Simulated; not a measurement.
# MgS (Fm-3m): Mg_i (8-fold void), q = +1

Aim: the structure, spin and electronic states of Mg_i (8-fold void) in MgS (Fm-3m) with charge +1. The model is a cell of 54 host atoms with 1 Mg put in.

Calculated with an electronic-structure code; plane-wave PAW DFT, PBEsol; relaxation and single points of a defect supercell at fixed charge in a uniform background.

## (1) Starting point

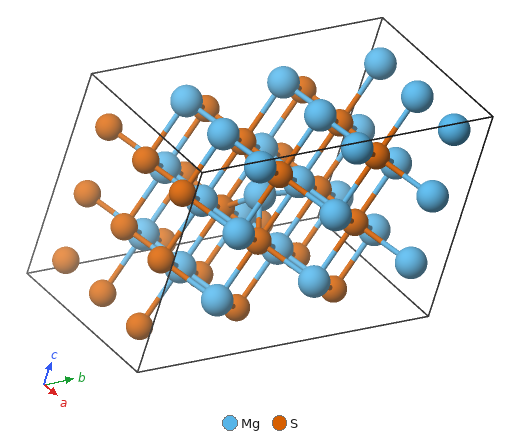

The cell as given, slightly off an axis (magnesium blue, sulfur orange). Bonds to atoms that aren't drawn are left out.

The cell holds 55 atoms: 28 Mg and 27 S. Its edges and angles: a = 10.992 Å, b = 10.992 Å, c = 10.992 Å, α = 60.0°, β = 60.0°, γ = 60.0°. It derives from MgS (space group Fm-3m). Nearest the centre at fractional (0.250, 0.250, 0.917): Mg55 at 0.00 Å, Mg25 at 2.24 Å, S2 at 2.24 Å, S12 at 2.24 Å, Mg19 at 2.24 Å, Mg7 at 2.24 Å, S24 at 2.24 Å, Mg29 at 2.24 Å. The cell carries charge +1.

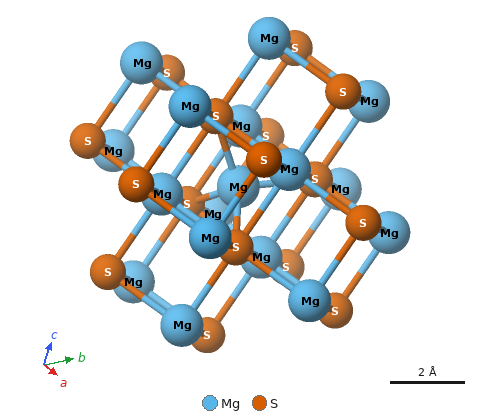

The atoms within 5 Å of the centre.

The host's dielectric constants go in as inputs: 5.53 for the electrons alone, 14.81 with the ions, from a response run on this crystal (DFPT, PBEsol) at that run's own cell.

The cell's shortest repeat is 11.0 Å.

The run is spin-polarised, with the moment locked to 1 μB.

## (2) Geometry, PBEsol

Each atom starts 0.05 Å or so off its site in a random direction: a symmetric start keeps its symmetry, and would miss off-centre moves and Jahn–Teller distortions. Forces are taken at one point at (¼, ¼, ¼). The cell holds 1 electron fewer than the neutral one, with a uniform background that keeps it neutral on the whole. The electron count is odd, so at least one spin is unpaired; this run locks the moment at 1 μB.

File qp1_M1.relax/input.yaml:

```yaml
crystal:
  lattice:
    - [0.0, 7.77285385, 7.77285385]
    - [7.77285385, 0.0, 7.77285385]
    - [7.77285385, 7.77285385, 0.0]
  atoms:
    - { symbol: Mg, position: [0.0, 0.0, 0.0] }
    - { symbol: S, position: [0.16666667, 0.16666667, 0.16666667] }
    - { symbol: Mg, position: [0.0, 0.0, 0.33333333] }
    - { symbol: S, position: [0.16666667, 0.16666667, 0.5] }
    - { symbol: Mg, position: [0.0, 0.0, 0.66666667] }
    - { symbol: S, position: [0.16666667, 0.16666667, 0.83333333] }
    - { symbol: Mg, position: [0.0, 0.33333333, 0.0] }
    - { symbol: S, position: [0.16666667, 0.5, 0.16666667] }
    - { symbol: Mg, position: [0.0, 0.33333333, 0.33333333] }
    - { symbol: S, position: [0.16666667, 0.5, 0.5] }
    - { symbol: Mg, position: [0.0, 0.33333333, 0.66666667] }
    - { symbol: S, position: [0.16666667, 0.5, 0.83333333] }
    - { symbol: Mg, position: [0.0, 0.66666667, 0.0] }
    - { symbol: S, position: [0.16666667, 0.83333333, 0.16666667] }
    - { symbol: Mg, position: [0.0, 0.66666667, 0.33333333] }
    - { symbol: S, position: [0.16666667, 0.83333333, 0.5] }
    - { symbol: Mg, position: [0.0, 0.66666667, 0.66666667] }
    - { symbol: S, position: [0.16666667, 0.83333333, 0.83333333] }
    - { symbol: Mg, position: [0.33333333, 0.0, 0.0] }
    - { symbol: S, position: [0.5, 0.16666667, 0.16666667] }
    - { symbol: Mg, position: [0.33333333, 0.0, 0.33333333] }
    - { symbol: S, position: [0.5, 0.16666667, 0.5] }
    - { symbol: Mg, position: [0.33333333, 0.0, 0.66666667] }
    - { symbol: S, position: [0.5, 0.16666667, 0.83333333] }
    - { symbol: Mg, position: [0.33333333, 0.33333333, 0.0] }
    - { symbol: S, position: [0.5, 0.5, 0.16666667] }
    - { symbol: Mg, position: [0.33333333, 0.33333333, 0.33333333] }
    - { symbol: S, position: [0.5, 0.5, 0.5] }
    - { symbol: Mg, position: [0.33333333, 0.33333333, 0.66666667] }
    - { symbol: S, position: [0.5, 0.5, 0.83333333] }
    - { symbol: Mg, position: [0.33333333, 0.66666667, 0.0] }
    - { symbol: S, position: [0.5, 0.83333333, 0.16666667] }
    - { symbol: Mg, position: [0.33333333, 0.66666667, 0.33333333] }
    - { symbol: S, position: [0.5, 0.83333333, 0.5] }
    - { symbol: Mg, position: [0.33333333, 0.66666667, 0.66666667] }
    - { symbol: S, position: [0.5, 0.83333333, 0.83333333] }
    - { symbol: Mg, position: [0.66666667, 0.0, 0.0] }
    - { symbol: S, position: [0.83333333, 0.16666667, 0.16666667] }
    - { symbol: Mg, position: [0.66666667, 0.0, 0.33333333] }
    - { symbol: S, position: [0.83333333, 0.16666667, 0.5] }
    - { symbol: Mg, position: [0.66666667, 0.0, 0.66666667] }
    - { symbol: S, position: [0.83333333, 0.16666667, 0.83333333] }
    - { symbol: Mg, position: [0.66666667, 0.33333333, 0.0] }
    - { symbol: S, position: [0.83333333, 0.5, 0.16666667] }
    - { symbol: Mg, position: [0.66666667, 0.33333333, 0.33333333] }
    - { symbol: S, position: [0.83333333, 0.5, 0.5] }
    - { symbol: Mg, position: [0.66666667, 0.33333333, 0.66666667] }
    - { symbol: S, position: [0.83333333, 0.5, 0.83333333] }
    - { symbol: Mg, position: [0.66666667, 0.66666667, 0.0] }
    - { symbol: S, position: [0.83333333, 0.83333333, 0.16666667] }
    - { symbol: Mg, position: [0.66666667, 0.66666667, 0.33333333] }
    - { symbol: S, position: [0.83333333, 0.83333333, 0.5] }
    - { symbol: Mg, position: [0.66666667, 0.66666667, 0.66666667] }
    - { symbol: S, position: [0.83333333, 0.83333333, 0.83333333] }
    - { symbol: Mg, position: [0.25, 0.25, 0.916667] }
  host:
    repeats: [3, 3, 3]
    atoms:
      - { symbol: Mg, position: [0.0, 0.0, 0.0] }
      - { symbol: S, position: [0.5, 0.5, 0.5] }
total_charge: 1
basis:
  ecutwfc: 420
  xc_grid: 2
hamiltonian:
  xc: pbesol
kpoints:
  mp_grid: { grid: [1, 1, 1], shift: [0.25, 0.25, 0.25] }
magnetization:
  spin_polarized: true
  initial_magnetization: 1
  spin_locking: { lock_magnetization: hard }
scf:
  occupations: { method: fixed }
  max_iter: 100
output:
  forces: true
  charged_corrections:
    epsilon: 5.53
    static_epsilon: 14.81
    defect_position: [0.25, 0.25, 0.916667]
relax:
  f_tol: 0.02
  max_steps: 80
  random_displacement: { amplitude: 0.05, seed: 3256 }
checkpoint:
  write: "../qp1_M1.relax.run"
  compress: false
  write_wavefunctions: true
  write_every: 100000
```

Started as:

```sh
dft run input.yaml --threads 4 --pin off --max-ram 7536MiB --backend cpu --events-out ev --progress --plain --runs-dir out
```

Numbers of over 12 decimals in the logs are rounded to 6 here.

Output:

```text
[... repeated set-up lines and file paths are left out, and long positions are rounded to six places ...]
Engine: dft, aarch64-unknown-linux-gnu
Pseudopotentials: kind: paw
Pseudopotential: Mg, paw, valence charge 10, recommended cutoff 420 eV (normal), Mg.paw
Pseudopotential: S, paw, valence charge 6, recommended cutoff 420 eV (normal), S.paw
Functional definition: PBEsol
  exchange = pbesol_x
  correlation = pbesol_c
Crystal: 55 atoms, lattice volume = 939.229 Å³
Basis set: ecut = 420 eV, 18197 PW (Γ), exchange–correlation on 150×150×150 points (8 copies of the dense FFT grid, shifted against one another)
Bands: 276, of which v1, the nominal top of the filled ones, is band 221 counted from 1 (220 counted from 0)
Symmetry: 1 space group operations
k-points: 1
Non-local potential: Mg, projectors of the file, l = 0: 3, l = 1: 2, l = 2: 1
Non-local potential: S, projectors of the file, l = 0: 2, l = 1: 2, l = 2: 2
PAW form: soft (Blöchl's): semilocal exchange-correlation on the pseudo side does not see the compensation charge
PAW frozen core: Mg, regenerated for the run's functional, and the local potential with it (the file was generated under x = pbe(κ = 0.804, μ = 0.219515), c = pbe(β = 0.066725))
PAW frozen core: S, regenerated for the run's functional, and the local potential with it (the file was generated under x = pbe(κ = 0.804, μ = 0.219515), c = pbe(β = 0.066725))
PAW one-centre angular grid: Mg, 110 points (default); XC on 64 Gauss nodes
PAW one-centre angular grid: S, 110 points (default); XC on 64 Gauss nodes
Initial density: superposition of atomic densities (chi_scale 0.1, normalization cell, long waves kept (reshape's long-wave potential 0.17 eV rms))
Starting moments: Σ|m| = 1 μB on 55 of 55 sites
Initial wavefunctions: pseudopotential atomic-orbital guess
Functional: x = pbesol(κ = 0.804, μ = 0.123457), c = pbesol(β = 0.046)
SCF iter   1: F=—  HF=-77509.407878 eV  |F-HF|=—  |Δ(HF+E_count)|=         —  Δρ=2.07e-2 (↑1.88e-2 ↓2.07e-2)  dr2=1.38e1  dr2_m=6.26e-2  M=1.000 μB ∫|m|=1.007 μB  β_m=0.30  ethr=3.10e-3  ⟨swp⟩=5.0  Hψ=1598  notcnv=0  defer=104
preconditioner: auto → Resta (q_TF=auto, 2.405 Å⁻¹)  ε∞=3.9  [insulator: Δε(μ)=0.084 eV  Ē_g=10.450 eV  n_scr=228 (ndim 8)  ℏωp=17.8 eV  f_vac=0.000  ε∞_Penn≈3.9]
spin=Collinear: Resta preconditioning applied to the charge; magnetization (m = ρ↑ − ρ↓) channel mixes plain (no charge-response kernel on spin).
SCF iter   2: F=—  HF=-77507.479418 eV  |F-HF|=—  |Δ(HF+E_count)|=    1.93e0  Δρ=1.44e-2 (↑1.31e-2 ↓1.44e-2)  dr2=6.19e0  dr2_m=2.88e-2  M=1.000 μB ∫|m|=1.010 μB  β_m=0.60  ethr=3.10e-3  ⟨swp⟩=3.0  Hψ=601  notcnv=0  defer=106
SCF iter   3: F=—  HF=-77506.775691 eV  |F-HF|=—  |Δ(HF+E_count)|=   7.04e-1  Δρ=3.91e-3 (↑3.91e-3 ↓2.41e-3)  dr2=4.54e-1  dr2_m=2.24e-2  M=1.000 μB ∫|m|=1.044 μB  β_m=0.80  ethr=1.40e-3  ⟨swp⟩=3.5  Hψ=762  notcnv=0  defer=107
SCF iter   4: F=—  HF=-77506.843165 eV  |F-HF|=—  |Δ(HF+E_count)|=   6.75e-2  Δρ=2.57e-3 (↑2.57e-3 ↓1.00e-3)  dr2=2.23e-1  dr2_m=1.28e-2  M=1.000 μB ∫|m|=1.064 μB  β_m=0.72  ethr=1.03e-4  ⟨swp⟩=3.0  Hψ=977  notcnv=0  defer=107
SCF iter   5: F=—  HF=-77506.838857 eV  |F-HF|=—  |Δ(HF+E_count)|=   4.31e-3  Δρ=1.66e-3 (↑1.66e-3 ↓2.67e-4)  dr2=7.61e-2  dr2_m=5.96e-3  M=1.000 μB ∫|m|=1.076 μB  β_m=0.79  ethr=5.05e-5  ⟨swp⟩=3.0  Hψ=587  notcnv=0  defer=107
SCF iter   6: F=—  HF=-77506.835825 eV  |F-HF|=—  |Δ(HF+E_count)|=   3.03e-3  Δρ=8.65e-4 (↑8.65e-4 ↓1.08e-4)  dr2=2.16e-2  dr2_m=1.59e-3  M=1.000 μB ∫|m|=1.081 μB  β_m=0.90  ethr=1.73e-5  ⟨swp⟩=3.0  Hψ=570  notcnv=0  defer=107
SCF iter   7: F=—  HF=-77506.834931 eV  |F-HF|=—  |Δ(HF+E_count)|=   8.94e-4  Δρ=3.56e-4 (↑3.56e-4 ↓3.92e-5)  dr2=3.19e-3  dr2_m=2.78e-4  M=1.000 μB ∫|m|=1.085 μB  β_m=0.95  ethr=4.89e-6  ⟨swp⟩=3.5  Hψ=762  notcnv=0  defer=107
SCF iter   8: F=—  HF=-77506.834533 eV  |F-HF|=—  |Δ(HF+E_count)|=   3.99e-4  Δρ=1.01e-4 (↑1.01e-4 ↓3.09e-5)  dr2=3.19e-4  dr2_m=2.01e-5  M=1.000 μB ∫|m|=1.088 μB  β_m=0.97  ethr=7.23e-7  ⟨swp⟩=2.0  Hψ=745  notcnv=0  defer=107
SCF iter   9: F=—  HF=-77506.834511 eV  |F-HF|=—  |Δ(HF+E_count)|=   2.17e-5  Δρ=6.40e-5 (↑6.40e-5 ↓1.03e-5)  dr2=1.04e-4  dr2_m=8.90e-6  M=1.000 μB ∫|m|=1.090 μB  β_m=0.91  ethr=7.24e-8  ⟨swp⟩=2.5  Hψ=893  notcnv=0  defer=107
SCF iter  10: F=—  HF=-77506.834508 eV  |F-HF|=—  |Δ(HF+E_count)|=   2.84e-6  Δρ=2.79e-5 (↑2.79e-5 ↓3.10e-6)  dr2=1.94e-5  dr2_m=1.70e-6  M=1.000 μB ∫|m|=1.090 μB  β_m=0.95  ethr=2.35e-8  ⟨swp⟩=2.0  Hψ=523  notcnv=0  defer=107
SCF iter  11: F=—  HF=-77506.834508 eV  |F-HF|=—  |Δ(HF+E_count)|=   3.68e-7  Δρ=7.87e-6 (↑7.87e-6 ↓1.30e-6)  dr2=1.51e-6  dr2_m=1.36e-7  M=1.000 μB ∫|m|=1.089 μB  β_m=0.92  ethr=2.27e-9  ⟨swp⟩=4.0  Hψ=1444  notcnv=0
SCF iter  12: F=-77506.834508 eV  HF=-77506.834508 eV  |F-HF|=3.67e-8  |Δ(HF+E_count)|=   2.48e-8  Δρ=1.69e-6 (↑1.69e-6 ↓3.05e-7)  dr2=7.30e-8  dr2_m=6.11e-9  M=1.000 μB ∫|m|=1.089 μB  ethr=3.42e-10  ⟨swp⟩=3.0  Hψ=1159  notcnv=0
SCF 1 converged in 12 iterations: F = -77506.834508 eV  dr2 = 7.30e-8
  greatest PAW one-centre occupation: 1.001 electrons in one spin orbital (limit 2), on the Mg atom at site 54 (counted from 0), in its partial waves of l = 1
relax step   1: F+E_penalty+E_count = -77506.83450770 eV  Δ(F+E_penalty+E_count) = +0.000e0 eV  max|allowed force component| = 2.984e0 eV/Å  Δτ_max = 0.0000 Å  (12 SCF iters, dr2 threshold 1.00e-5 eV, accepted)
[... the SCF cycles and remarks between the steps are left out from here to the last step ...]
relax step   2: F+E_penalty+E_count = -77509.86338030 eV  Δ(F+E_penalty+E_count) = -3.029e0 eV  max|allowed force component| = 1.343e0 eV/Å  Δτ_max = 0.1967 Å  (6 SCF iters, dr2 threshold 1.00e-4 eV, accepted)
relax step   3: F+E_penalty+E_count = -77510.83767961 eV  Δ(F+E_penalty+E_count) = -9.743e-1 eV  max|allowed force component| = 6.683e-1 eV/Å  Δτ_max = 0.2000 Å  (6 SCF iters, dr2 threshold 1.00e-4 eV, accepted)
relax step   4: F+E_penalty+E_count = -77511.19438042 eV  Δ(F+E_penalty+E_count) = -3.567e-1 eV  max|allowed force component| = 1.841e-1 eV/Å  Δτ_max = 0.1955 Å  (5 SCF iters, dr2 threshold 9.04e-5 eV, accepted)
relax step   5: F+E_penalty+E_count = -77511.22737966 eV  Δ(F+E_penalty+E_count) = -3.300e-2 eV  max|allowed force component| = 1.706e-1 eV/Å  Δτ_max = 0.2000 Å  (7 SCF iters, dr2 threshold 2.57e-6 eV, accepted)
relax step   6: F+E_penalty+E_count = -77511.24309244 eV  Δ(F+E_penalty+E_count) = -1.571e-2 eV  max|allowed force component| = 4.015e-2 eV/Å  Δτ_max = 0.0361 Å  (5 SCF iters, dr2 threshold 2.21e-6 eV, accepted)
SCF iter   1: F=—  HF=-77511.244093 eV  |F-HF|=—  |Δ(HF+E_count)|=         —  Δρ=1.16e-4 (↑1.07e-4 ↓1.16e-4)  dr2=4.41e-4  dr2_m=2.64e-6  M=1.000 μB ∫|m|=1.054 μB  β_m=0.30  ethr=7.25e-7  ⟨swp⟩=5.0  Hψ=996  notcnv=0  defer=107
SCF iter   2: F=—  HF=-77511.244034 eV  |F-HF|=—  |Δ(HF+E_count)|=   5.85e-5  Δρ=8.36e-5 (↑7.75e-5 ↓8.36e-5)  dr2=2.17e-4  dr2_m=1.38e-6  M=1.000 μB ∫|m|=1.054 μB  β_m=0.65  ethr=9.99e-8  ⟨swp⟩=1.0  Hψ=590  notcnv=0  defer=107
SCF iter   3: F=—  HF=-77511.243958 eV  |F-HF|=—  |Δ(HF+E_count)|=   7.60e-5  Δρ=9.16e-6 (↑9.16e-6 ↓9.10e-6)  dr2=2.50e-6  dr2_m=1.30e-8  M=1.000 μB ∫|m|=1.054 μB  β_m=0.78  ethr=4.92e-8  ⟨swp⟩=2.0  Hψ=827  notcnv=0  defer=99
SCF iter   4: F=—  HF=-77511.243651 eV  |F-HF|=—  |Δ(HF+E_count)|=   3.07e-4  Δρ=1.85e-6 (↑1.82e-6 ↓1.85e-6)  dr2=1.43e-7  dr2_m=7.95e-10  M=1.000 μB ∫|m|=1.054 μB  β_m=0.85  ethr=5.66e-10  ⟨swp⟩=2.0  Hψ=760  notcnv=0  defer=99
SCF iter   5: F=-77511.243651 eV  HF=-77511.243651 eV  |F-HF|=2.91e-10  |Δ(HF+E_count)|=   6.45e-9  Δρ=4.53e-7 (↑4.20e-7 ↓4.53e-7)  dr2=7.09e-9  dr2_m=1.10e-10  M=1.000 μB ∫|m|=1.054 μB  ethr=2.27e-11  ⟨swp⟩=3.5  Hψ=1443  notcnv=0
SCF 7 converged in 5 iterations: F = -77511.243651 eV  dr2 = 7.09e-9
relax step   7: F+E_penalty+E_count = -77511.24365143 eV  Δ(F+E_penalty+E_count) = -5.590e-4 eV  max|allowed force component| = 8.349e-3 eV/Å  Δτ_max = 0.0095 Å  (5 SCF iters, accepted)
NSCF: frozen V_eff on 1 k-points
the band table was solved once a step of the walk had ended and its energy, with any forces and stress, was formed, with the checks that follow a solve (2337 applications of the Hamiltonian). They found nothing against the state; [...]
SCF converged after 5 iterations
Magnetization: 1.0000 μB (221.0000 up, 220.0000 down)
Absolute magnetization: 1.0546 μB (∫|ρ↑−ρ↓|, with the PAW one-centre terms)
Spin contamination: 0.0024 ħ² per cell (⟨S²⟩ above its minimum at these occupations)
Per-site moments (μB) at R_I (Å): [(0.000994513, 1.057944), (0.021239, 0.957139), (0.013107, 1.013787), [... 52 left out ...]
Free energy (F): -77511.243651 eV
Harris-Foulkes:  -77511.243651 eV  (|F-HF|=2.91e-10)
Internal energy: -77511.243651 eV  (E = F + TS)
E sigma→0 (E₀):  -77511.243651 eV
Fermi energy:    9.387036 (↑ 9.387036, ↓ 6.609296) eV
--- Per-component energies (eV) ---
  E_band       = -9109.575545
  E_kinetic    = 5094.664271
  E_local      = -46311.046631  (includes V_loc(G=0)·N_el)
  E_nonlocal   = 3450.538981
  E_hartree    = 16504.494222
  E_xc         = -3444.261544
  E_vxc        = -3461.643235  (∫ρ·V_xc dr)
  E_paw        = -23652.020658  (= ΣΔE_a)
  E_vpaw       = -891.078059  (= ΣTr[D̂ρ^β])
  E_aug_tail   = -0.000033  (compensation charges beyond the density's cutoff)
  E_ewald      = -29156.933035
  E_core_change = 3.320775  (= ΣΔE_core)
  E_smearing   = -0.000000  (= −TS)
  E_closure    = -0.000000  (closes the sum)
  E_deformation_potential = 13.922502  (in the stress; not in F)
  Σ components = -77511.243651   (vs F -77511.243651, Δ=0.00e0)
--- Forces (eV/Å), atoms counted from 1 ---
  atom   1  Mg    -0.00015440    -0.00095494     0.00111738
  atom   2  S      0.00146941     0.00409506     0.00363460
  [... 3 atoms left out ...]
  atom   6  S     -0.00367886    -0.00076224    -0.00700963
  atom   7  Mg     0.00072639     0.00027940     0.00008403
  [... 1 atom left out ...]
  atom   9  Mg     0.00239534     0.00006684     0.00073269
  [... 2 atoms left out ...]
  atom  12  S      0.00665798     0.00111258    -0.00091260
  [... 6 atoms left out ...]
  atom  19  Mg    -0.00061605     0.00053260     0.00022757
  [... 4 atoms left out ...]
  atom  24  S      0.00180129     0.00834930    -0.00293018
  atom  25  Mg     0.00132692     0.00035033     0.00569497
  [... 3 atoms left out ...]
  atom  29  Mg     0.00059681     0.00041184     0.00244448
  [... 25 atoms left out ...]
  atom  55  Mg    -0.00238103    -0.00568980     0.00680736
  max |Σ_I F_I| component: 2.30e-5 eV/Å
--- Charged-cell corrections in eV (Makov–Payne, q = +1.000 e, ε = 14.810) ---
  F (periodic)     = -77511.243651  (uncorrected; the corrections below are reported, never added to it)
  E_corr1          = +0.143378  (monopole, q²α_M/2εL)
  F Makov-Payne    = -77511.100273  (F + E_corr1; no measured alignment; for a localised charge, not one spread in a band: unchecked)
  no potential alignment in this run, which stands beside a crystal: run the host's input off dft write-host-input, and read the two finished runs by dft place-levels (neither reads a slab, a wire or a sheet, whose cell leaves a vacuum)
--- Band table (eV) ---
  k-point 0 ↑: bands = ["-67.7672", "-67.7653", "-67.7616", "-67.6958", [... 268 left out ...] "13.9243", "14.0323", "14.1357", "14.1359"]
  k-point 0 ↓: bands = ["-67.7658", "-67.7639", "-67.7602", "-67.6954", [... 268 left out ...] "13.9714", "14.0438", "14.1496", "14.1499"]
--- Relaxed structure (7 steps of the walk, 7 accepted, 0 SCFs on fresh bases) ---
  F+E_penalty+E_count = -77511.24365143 eV   max|allowed force component| = 8.349e-3 eV/Å
  atoms:
    - { symbol: Mg, position: [-0.001782, -0.001937, 0.001488] }
    - { symbol: S, position: [0.153366, 0.153276, 0.184556] }
    [... 3 atoms left out ...]
    - { symbol: S, position: [0.174294, 0.174169, 0.840867] }
    - { symbol: Mg, position: [-0.035220, 0.342412, 0.009070] }
    [... 1 atom left out ...]
    - { symbol: Mg, position: [-0.000979, 0.331360, 0.334585] }
    [... 2 atoms left out ...]
    - { symbol: S, position: [0.153662, 0.517608, 0.819963] }
    [... 6 atoms left out ...]
    - { symbol: Mg, position: [0.342526, -0.035424, 0.009092] }
    [... 4 atoms left out ...]
    - { symbol: S, position: [0.517829, 0.153540, 0.819845] }
    - { symbol: Mg, position: [0.362521, 0.362408, 0.029068] }
    [... 3 atoms left out ...]
    - { symbol: Mg, position: [0.342570, 0.342370, 0.631467] }
    [... 25 atoms left out ...]
    - { symbol: Mg, position: [0.267545, 0.267286, 0.934368] }
```

Wall time 2.7 min (4 threads of Arm Neoverse V1, shared host); peak memory 2.9 GiB.

(Part 1 of 2 ends here.)

[Logs are printed without paths, hosts, clocks, repeated set-up lines and the standing remarks that a program may print on its own settings, such as how far it seeks lower states.]

[Hosts, paths, dates, database ids (printed as entryN), source tags and the programs' standing remarks are cut or masked in the printed files.]

[A defect's name tells the site on which it was built; relaxed atoms can leave that site.]

[For some hosts the program warned that the k-mesh of the response run may be too coarse for force constants and the static dielectric constant; such warnings are not shown here.]
